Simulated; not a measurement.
# Bands of ZnInGaO₄ along high-symmetry lines, by element

ZnInGaO₄, trigonal, space group R3m (No. 160); a = 3.361 Å and c = 26.140 Å. Computed with LDA (a plane-wave cutoff of 420 eV and 8 × 8 × 8 k-points). The size of the dots shows how much of each state lies on each element, as shares of the weight projected on atoms.

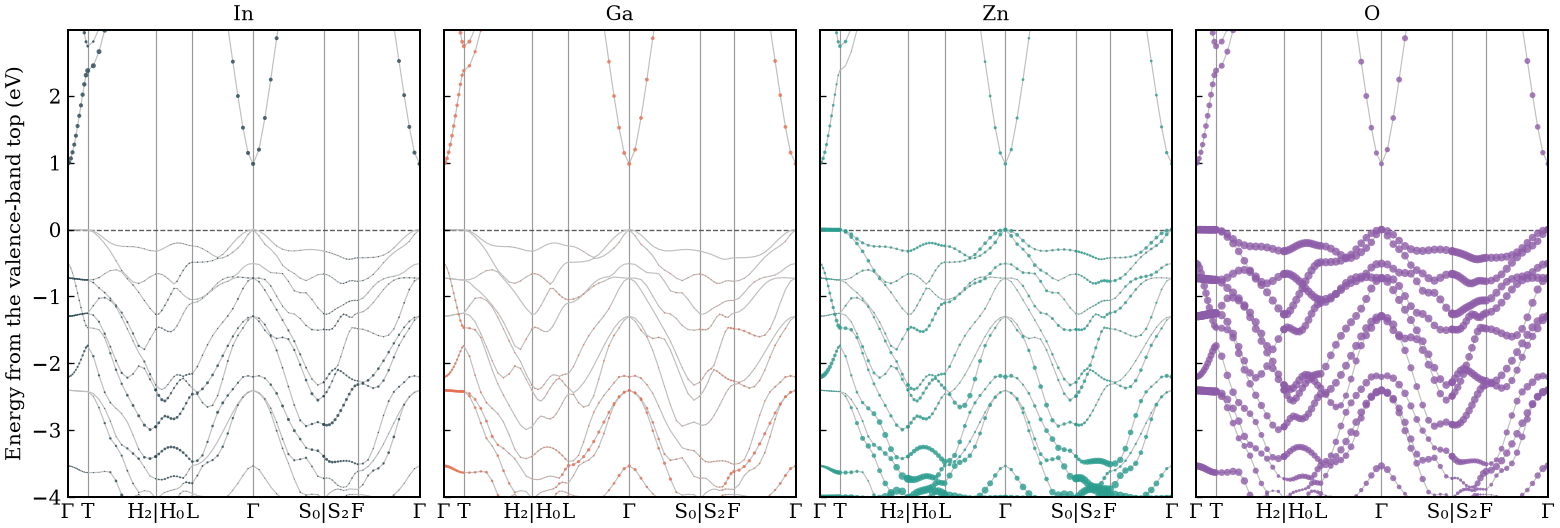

At the valence-band top, at Γ, 79 % of the weight lies on O and 21 % on Zn. At the conduction-band bottom, at Γ, 34 % of the weight lies on O, 24 % on In, 23 % on Ga and 18 % on Zn. Both band edges lie at Γ on this path. The gap is 0.98 eV and direct on this path, to within 0.01 eV. Gaps from LDA tend to fall short of measured ones, often by a third or more. Spin–orbit coupling is left out; with In in the crystal it would split and shift some of these bands, gaps included. The run says nothing on whether this crystal structure is the stable one.

Cost of the run (SCF, bands and DOS, LDA, ZnInGaO4, 7 atoms, k-mesh 8×8×8, cutoff 420 eV, dense mesh 14×14×14): 35 s of wall time on 4 threads of Arm Neoverse V2, shared host.
